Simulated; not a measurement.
# ZnGaAsSe: electron bands by LDA and PBEsol

ZnGaAsSe in the trigonal space group R3m; a = 3.949 Å and c = 19.430 Å. The same cell and path were run with LDA and PBEsol. Each set has its zero at its own valence-band top.

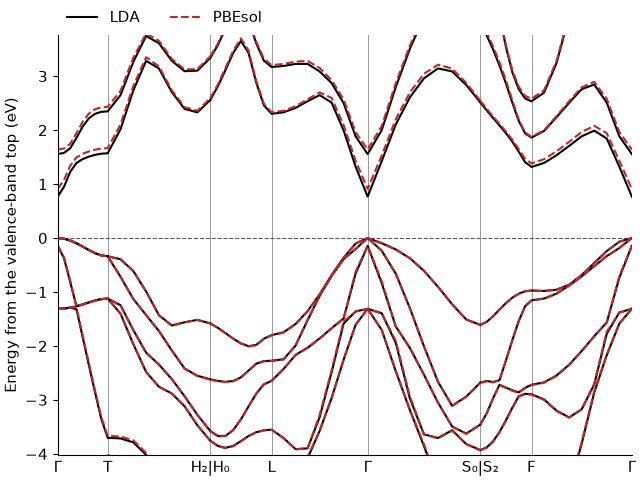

| functional | gap on the path (eV) | smallest vertical gap (eV) | valence top | conduction bottom |
| --- | --- | --- | --- | --- |
| LDA | 0.77 | 0.77 | Γ | Γ |
| PBEsol | 0.91 | 0.91 | Γ | Γ |

PBEsol gives the widest gap on this path, 0.91 eV, and LDA the narrowest, 0.77 eV: 0.14 eV apart. Both band edges stay at the same points. The run leaves out spin–orbit coupling, which splits some of these bands by up to a few tenths of an eV. Whether ZnGaAsSe takes this structure at room conditions isn't tested here.

Unless a measurement is named, the values are calculated.

Measured cost of the runs behind these results (ZnGaAsSe, 4 atoms, k-mesh 12×12×12, cutoff 420 eV), all on 2 threads of AMD EPYC 9R45 (Zen 5), shared host:

| run | level | dense mesh | wall time |
| --- | --- | --- | --- |
| cell relaxation | PBEsol+D3(BJ) | – | 29 s |
| SCF, dense-mesh levels and bands, from a saved state | PBEsol+D3(BJ) | 18×18×18 | 29 s |
| SCF | LDA+D3(BJ) | – | 9.2 s |
| SCF, dense-mesh levels and bands, from a saved state | LDA+D3(BJ) | 18×18×18 | 26 s |
